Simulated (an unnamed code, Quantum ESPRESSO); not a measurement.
**Quantum ESPRESSO and the unnamed code on the carriers of CaS (Oldhamite)**

How far can the band-edge numbers of CaS (Oldhamite) be trusted? Compute them twice, with different programs.

Program: Quantum ESPRESSO 7.5 and the unnamed code. Level of theory: DFT PBE, scalar-relativistic, plane waves, GBRV ultrasoft pseudopotentials, in the first sound run; inputs show where later runs differ. Results are calculated unless marked as measured.

The database entry behind the starting cell differs from later determinations by our own check (0.1 to 0.3 % short, probably kX units), so it need not match the best structure at ambient conditions.

## 1. The structure

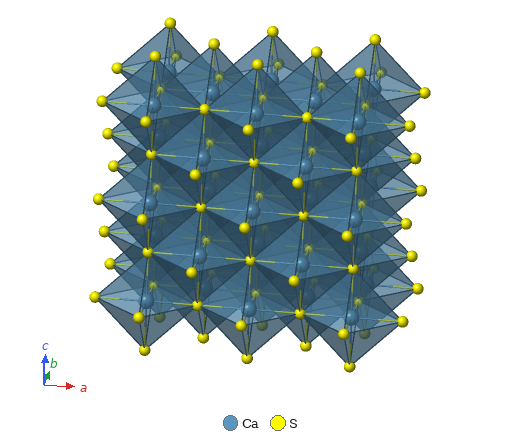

Start, viewed slightly off an axis; calcium blue, sulfur yellow. 2×1×2 cells are drawn. This picture shows the conventional cell, with its axes. Some periodic images of atoms are drawn too.

## 2. Ground state, Quantum ESPRESSO

The self-consistent density of the unstrained cell, on which its band runs build.

scf.in reads:

```
&CONTROL
  calculation = 'scf'
  prefix      = 'x'
  outdir      = './tmp'
  pseudo_dir  = './pseudo'
  tprnfor     = .true.
  tstress     = .true.
/
&SYSTEM
  ibrav       = 0
  nat         = 2
  ntyp        = 2
  ecutwfc     = 40.0
  ecutrho     = 240.0
  occupations = 'fixed'
  nbnd        = 10
/
&ELECTRONS
  conv_thr         = 1.0d-12
  mixing_beta      = 0.7
  electron_maxstep = 100
/
ATOMIC_SPECIES
 Ca     40.0780  Ca.upf
 S      32.0600  S.upf
CELL_PARAMETERS angstrom
     0.000000000    2.843000000    2.843000000
     2.843000000    0.000000000    2.843000000
     2.843000000    2.843000000    0.000000000
ATOMIC_POSITIONS crystal
 Ca     0.000000000   0.000000000   0.000000000
 S      0.500000000   0.500000000   0.500000000
K_POINTS automatic
 8 8 8 0 0 0
```

The run is started by

```console
> OMP_NUM_THREADS=1 mpirun -n 4 pw.x -nk 4 -in scf.in > scf.out
```

What it wrote:

```text
Program PWSCF v.7.5

     This program is part of the open-source Quantum ESPRESSO suite
     for quantum simulation of materials; please cite
         "P. Giannozzi et al., J. Phys.:Condens. Matter 21 395502 (2009);
         "P. Giannozzi et al., J. Phys.:Condens. Matter 29 465901 (2017);
         "P. Giannozzi et al., J. Chem. Phys. 152 154105 (2020);
     in publications or presentations arising from this work. More details at

     Message from routine setup:
     using ibrav=0 with symmetry is DISCOURAGED, use correct ibrav instead

     G-vector sticks info
     --------------------
     sticks:   dense  smooth     PW     G-vecs:    dense   smooth      PW
     Sum         955     649    199                19579    10657    1837

     Using Slab Decomposition

     bravais-lattice index     =            0
     lattice parameter (alat)  =       7.5979  a.u.
     unit-cell volume          =     310.1396 (a.u.)^3
     number of atoms/cell      =            2
     number of atomic types    =            2
     number of electrons       =        16.00
     number of Kohn-Sham states=           10
     kinetic-energy cutoff     =      40.0000  Ry
     charge density cutoff     =     240.0000  Ry
     scf convergence threshold =      1.0E-12
     mixing beta               =       0.7000
     number of iterations used =            8  plain     mixing
     Exchange-correlation=  SLA  PW   PBX  PBC
                           (   1   4   3   4   0   0   0)

     celldm(1)=   7.597850  celldm(2)=   0.000000  celldm(3)=   0.000000
     celldm(4)=   0.000000  celldm(5)=   0.000000  celldm(6)=   0.000000

     crystal axes: (cart. coord. in units of alat)
               a(1) = (   0.000000   0.707107   0.707107 )
               a(2) = (   0.707107   0.000000   0.707107 )
               a(3) = (   0.707107   0.707107   0.000000 )

     reciprocal axes: (cart. coord. in units 2 pi/alat)
               b(1) = ( -0.707107  0.707107  0.707107 )
               b(2) = (  0.707107 -0.707107  0.707107 )
               b(3) = (  0.707107  0.707107 -0.707107 )

     PseudoPot. # 1 for Ca read from file:
     ./pseudo/Ca.upf
     Pseudo is Ultrasoft + core correction, Zval = 10.0
     Using radial grid of  845 points,  6 beta functions with:
                l(1) =   0
                l(2) =   0
                l(3) =   1
                l(4) =   1
                l(5) =   2
                l(6) =   2
     Q(r) pseudized with  8 coefficients,  rinner =    1.500   1.500   1.500
                                                       1.500   1.500

     PseudoPot. # 2 for S  read from file:
     ./pseudo/S.upf
     Pseudo is Ultrasoft + core correction, Zval =  6.0
     Using radial grid of  907 points,  6 beta functions with:
                l(1) =   0
                l(2) =   0
                l(3) =   1
                l(4) =   1
                l(5) =   2
                l(6) =   2
     Q(r) pseudized with  8 coefficients,  rinner =    1.300   1.300   1.300
                                                       1.300   1.300

     atomic species   valence    mass     pseudopotential
     Ca               10.00    40.07800     Ca( 1.00)
     S                 6.00    32.06000     S ( 1.00)

     48 Sym. Ops., with inversion, found

   Cartesian axes

     site n.     atom                  positions (alat units)
         1        Ca     tau(   1) = (   0.0000000   0.0000000   0.0000000  )
         2        S      tau(   2) = (   0.7071068   0.7071068   0.7071068  )

     number of k points=    29
                       cart. coord. in units 2pi/alat
        k(    1) = (   0.0000000   0.0000000   0.0000000), wk =   0.0039062
        k(    2) = (   0.0883883   0.0883883  -0.0883883), wk =   0.0312500
        k(    3) = (   0.1767767   0.1767767  -0.1767767), wk =   0.0312500
        k(    4) = (   0.2651650   0.2651650  -0.2651650), wk =   0.0312500
        k(    5) = (  -0.3535534  -0.3535534   0.3535534), wk =   0.0156250
        k(    6) = (   0.1767767   0.0000000   0.0000000), wk =   0.0234375
        k(    7) = (   0.2651650   0.0883883  -0.0883883), wk =   0.0937500
        k(    8) = (   0.3535534   0.1767767  -0.1767767), wk =   0.0937500
        k(    9) = (  -0.2651650  -0.4419417   0.4419417), wk =   0.0937500
        k(   10) = (  -0.1767767  -0.3535534   0.3535534), wk =   0.0937500
        k(   11) = (  -0.0883883  -0.2651650   0.2651650), wk =   0.0937500
        k(   12) = (   0.0000000  -0.1767767   0.1767767), wk =   0.0468750
        k(   13) = (   0.3535534   0.0000000   0.0000000), wk =   0.0234375
        k(   14) = (   0.4419417   0.0883883  -0.0883883), wk =   0.0937500
        k(   15) = (  -0.1767767  -0.5303301   0.5303301), wk =   0.0937500
        k(   16) = (  -0.0883883  -0.4419417   0.4419417), wk =   0.0937500
[...]
k(   22) = (   0.3535534   0.1767767   0.0000000), wk =   0.0937500
        k(   23) = (  -0.2651650  -0.4419417   0.6187184), wk =   0.1875000
        k(   24) = (  -0.1767767  -0.3535534   0.5303301), wk =   0.0937500
        k(   25) = (  -0.1767767  -0.5303301   0.7071068), wk =   0.0937500
        k(   26) = (  -0.0883883  -0.4419417   0.6187184), wk =   0.1875000
        k(   27) = (   0.0000000  -0.3535534   0.5303301), wk =   0.0937500
        k(   28) = (  -0.7071068   0.1767767  -0.0000000), wk =   0.0468750
        k(   29) = (  -0.7071068   0.3535534   0.0000000), wk =   0.0234375

     Dense  grid:    19579 G-vectors     FFT dimensions: (  40,  40,  40)

     Smooth grid:    10657 G-vectors     FFT dimensions: (  32,  32,  32)

     Check: negative core charge=   -0.000001

     Initial potential from superposition of free atoms

     starting charge      15.9945, renormalised to      16.0000
     Starting wfcs are   14 randomized atomic wfcs

     per-process dynamical memory:    32.6 Mb

     Self-consistent Calculation

     iteration #  1     ecut=    40.00 Ry     beta= 0.70
     Davidson diagonalization with overlap
     ethr =  1.00E-02,  avg # of iterations =  2.3

     Threshold (ethr) on eigenvalues was too large:
     Diagonalizing with lowered threshold

     Davidson diagonalization with overlap
     ethr =  5.00E-04,  avg # of iterations =  1.5

     total energy              =     -99.31728198 Ry
     estimated scf accuracy    <       0.07545024 Ry

     iteration #  2     ecut=    40.00 Ry     beta= 0.70
     Davidson diagonalization with overlap
     ethr =  4.72E-04,  avg # of iterations =  2.9

     total energy              =     -99.33639377 Ry
     estimated scf accuracy    <       0.02562968 Ry

     iteration #  3     ecut=    40.00 Ry     beta= 0.70
[...]
iteration #  6     ecut=    40.00 Ry     beta= 0.70
     Davidson diagonalization with overlap
     ethr =  4.79E-09,  avg # of iterations =  5.7

     total energy              =     -99.34188590 Ry
     estimated scf accuracy    <       0.00000052 Ry

     iteration #  7     ecut=    40.00 Ry     beta= 0.70
     Davidson diagonalization with overlap
     ethr =  3.25E-09,  avg # of iterations =  3.8

     total energy              =     -99.34188591 Ry
     estimated scf accuracy    <       0.00000114 Ry

     iteration #  8     ecut=    40.00 Ry     beta= 0.70
     Davidson diagonalization with overlap
     ethr =  3.25E-09,  avg # of iterations =  2.8

     total energy              =     -99.34188615 Ry
     estimated scf accuracy    <          5.0E-10 Ry

     iteration #  9     ecut=    40.00 Ry     beta= 0.70
     Davidson diagonalization with overlap
     ethr =  3.11E-12,  avg # of iterations =  5.9

     total energy              =     -99.34188616 Ry
     estimated scf accuracy    <          6.2E-09 Ry

     iteration # 10     ecut=    40.00 Ry     beta= 0.70
     Davidson diagonalization with overlap
     ethr =  3.11E-12,  avg # of iterations =  3.7

     total energy              =     -99.34188616 Ry
     estimated scf accuracy    <          6.3E-10 Ry

     iteration # 11     ecut=    40.00 Ry     beta= 0.70
     Davidson diagonalization with overlap
     ethr =  3.11E-12,  avg # of iterations =  2.0

     total energy              =     -99.34188616 Ry
     estimated scf accuracy    <          1.1E-10 Ry

     iteration # 12     ecut=    40.00 Ry     beta= 0.70
     Davidson diagonalization with overlap
     ethr =  7.07E-13,  avg # of iterations =  2.6

     total energy              =     -99.34188616 Ry
     estimated scf accuracy    <          1.2E-11 Ry

     iteration # 13     ecut=    40.00 Ry     beta= 0.70
     Davidson diagonalization with overlap
     ethr =  1.00E-13,  avg # of iterations =  2.4

     total energy              =     -99.34188616 Ry
     estimated scf accuracy    <          3.4E-12 Ry

     iteration # 14     ecut=    40.00 Ry     beta= 0.70
     Davidson diagonalization with overlap
     ethr =  1.00E-13,  avg # of iterations =  1.0

     total energy              =     -99.34188616 Ry
     estimated scf accuracy    <          1.6E-12 Ry

     iteration # 15     ecut=    40.00 Ry     beta= 0.70
     Davidson diagonalization with overlap
     ethr =  1.00E-13,  avg # of iterations =  1.0

     End of self-consistent calculation

          k = 0.0000 0.0000 0.0000 (  1363 PWs)   bands (ev):

   -33.1253 -14.1007 -14.1007 -14.1007  -5.2568   6.0777   6.0777   6.0777
    10.2439  10.2610

          k = 0.0884 0.0884-0.0884 (  1327 PWs)   bands (ev):

   -33.1236 -14.1262 -14.1026 -14.1026  -5.1485   5.4169   5.8520   5.8520
    10.2422  10.4729

          k = 0.1768 0.1768-0.1768 (  1332 PWs)   bands (ev):

   -33.1195 -14.1868 -14.1073 -14.1073  -4.8735   4.2502   5.4076   5.4076
    10.3688  11.0538

          k = 0.2652 0.2652-0.2652 (  1329 PWs)   bands (ev):

   -33.1154 -14.2458 -14.1120 -14.1120  -4.5743   3.3256   5.0495   5.0495
    10.8021  11.8273

          k =-0.3536-0.3536 0.3536 (  1350 PWs)   bands (ev):

   -33.1137 -14.2699 -14.1139 -14.1139  -4.4412   2.9760   4.9179   4.9179
    11.3021  12.1568

          k = 0.1768 0.0000 0.0000 (  1323 PWs)   bands (ev):

   -33.1230 -14.1247 -14.1078 -14.1078  -5.1199   5.1810   5.8770   5.8770
     9.8824  10.6929

          k = 0.2652 0.0884-0.0884 (  1334 PWs)   bands (ev):

   -33.1197 -14.1682 -14.1149 -14.1117  -4.9201   4.4062   5.4745   5.5776
     9.8411  11.0970

          k = 0.3536 0.1768-0.1768 (  1327 PWs)   bands (ev):

   -33.1156 -14.2235 -14.1196 -14.1185  -4.6504   3.6278   5.0033   5.2046
    10.2261  11.8122

          k =-0.2652-0.4419 0.4419 (  1329 PWs)   bands (ev):

   -33.1131 -14.2563 -14.1264 -14.1192  -4.4698   3.1751   4.7819   4.9650
    10.9375  12.1329

          k =-0.1768-0.3536 0.3536 (  1323 PWs)   bands (ev):

   -33.1137 -14.2492 -14.1303 -14.1140  -4.5036   3.2607   4.8539   4.9485
    11.0577  11.8744

          k =-0.0884-0.2652 0.2652 (  1337 PWs)   bands (ev):

   -33.1170 -14.2069 -14.1269 -14.1069  -4.7274   3.8571   5.1608   5.1844
    10.5964  11.1423

          k = 0.0000-0.1768 0.1768 (  1321 PWs)   bands (ev):

   -33.1211 -14.1557 -14.1156 -14.1022  -4.9920   4.7153   5.5260   5.6344
    10.3867  10.6130

          k = 0.3536 0.0000 0.0000 (  1331 PWs)   bands (ev):

   -33.1176 -14.1742 -14.1252 -14.1252  -4.8440   4.1100   5.5437   5.5437
     9.1846  11.2914

          k = 0.4419 0.0884-0.0884 (  1317 PWs)   bands (ev):

   -33.1143 -14.2052 -14.1356 -14.1323  -4.6873   3.7951   5.1427   5.3277
     9.2452  11.9499

          k =-0.1768-0.5303 0.5303 (  1318 PWs)   bands (ev):

   -33.1119 -14.2272 -14.1526 -14.1319  -4.5371   3.6293   4.6084   5.0842
[...]
k =-0.0884-0.4419 0.4419 (  1324 PWs)   bands (ev):

   -33.1116 -14.2278 -14.1663 -14.1244  -4.4838   3.5644   4.4389   4.9490
[...]
k = 0.0000-0.3536 0.3536 (  1320 PWs)   bands (ev):

[...]
k = 0.5303-0.0000 0.0000 (  1323 PWs)   bands (ev):

[...]
k =-0.0884-0.6187 0.6187 (  1321 PWs)   bands (ev):

[...]
k = 0.0000-0.5303 0.5303 (  1306 PWs)   bands (ev):

[...]
k =-0.7071 0.0000 0.0000 (  1298 PWs)   bands (ev):

[...]
k = 0.3536 0.1768 0.0000 (  1330 PWs)   bands (ev):

   -33.1165 -14.1963 -14.1343 -14.1150  -4.7418   3.9263   5.2253   5.2304
     9.8844  11.3916

          k =-0.2652-0.4419 0.6187 (  1324 PWs)   bands (ev):

   -33.1132 -14.2258 -14.1476 -14.1224  -4.5559   3.5726   4.7673   4.9973
    10.3943  11.9483

          k =-0.1768-0.3536 0.5303 (  1324 PWs)   bands (ev):

   -33.1118 -14.2386 -14.1508 -14.1271  -4.4764   3.4408   4.5775   4.9080
    11.0660  11.3896

          k =-0.1768-0.5303 0.7071 (  1330 PWs)   bands (ev):

   -33.1119 -14.2144 -14.1531 -14.1397  -4.5961   3.7629   4.9626   5.0079
     9.4105  11.8003

          k =-0.0884-0.4419 0.6187 (  1318 PWs)   bands (ev):

   -33.1105 -14.2104 -14.1740 -14.1436  -4.5192   3.9036   4.4205   4.8672
    10.1428  11.7842

          k = 0.0000-0.3536 0.5303 (  1330 PWs)   bands (ev):

   -33.1111 -14.2111 -14.1782 -14.1341  -4.5017   3.7888   4.3990   4.8496
    11.0318  11.1612

          k =-0.7071 0.1768-0.0000 (  1312 PWs)   bands (ev):

   -33.1100 -14.2138 -14.1609 -14.1550  -4.5713   3.9157   4.8711   4.8763
     9.2387  11.9118

          k =-0.7071 0.3536 0.0000 (  1316 PWs)   bands (ev):

   -33.1100 -14.1873 -14.1873 -14.1601  -4.5122   4.2908   4.2908   4.5243
    10.9090  10.9090

     highest occupied, lowest unoccupied level (ev):     6.0777    8.4324

!    total energy              =     -99.34188616 Ry
     estimated scf accuracy    <          5.3E-14 Ry

     The total energy is the sum of the following terms:
     one-electron contribution =     -27.57872244 Ry
     hartree contribution      =      18.91402177 Ry
     xc contribution           =     -20.47612455 Ry
     ewald contribution        =     -70.20106094 Ry

     convergence has been achieved in  15 iterations

     Forces acting on atoms (cartesian axes, Ry/au):

     atom    1 type  1   force =     0.00000000    0.00000000   -0.00000000
     atom    2 type  2   force =     0.00000000   -0.00000000   -0.00000000

     Total force =     0.000000     Total SCF correction =     0.000000

     Computing stress (Cartesian axis) and pressure

          total   stress  (Ry/bohr**3)                   (kbar)     P=        7.43
   0.00005053  -0.00000000  -0.00000000            7.43       -0.00       -0.00
  -0.00000000   0.00005053  -0.00000000           -0.00        7.43       -0.00
  -0.00000000  -0.00000000   0.00005053           -0.00       -0.00        7.43

     Writing all to output data dir ./tmp/x.save/ :
     XML data file, charge density, pseudopotentials, collected wavefunctions

   JOB DONE.
```

The job ended after 3.9 s (4 MPI ranks of Arm Neoverse V2, shared host; peak memory 0.08 GiB).

Numbers from this step:

```
free energy                  : -1351.6152 eV
energy per atom              : -675.8076 eV
volume per atom              : 22.98 Å³
pressure                     : 0.743 GPa
gap on the ground-state mesh : 2.355 eV
```

At this level the gap is 2.35 eV on the k-mesh of the self-consistent run, which can miss the band edges.

(Continued in part 2 of 4.)

[Launcher and loader lines and one remark on files are left out of these logs.]

[Logs are printed without paths, hosts, clocks, repeated set-up lines and the standing remarks that a program may print on its own settings, such as how far it seeks lower states.]

[Hosts, paths, dates, database ids (printed as entryN), source tags and the programs' standing remarks are cut or masked in the printed files.]
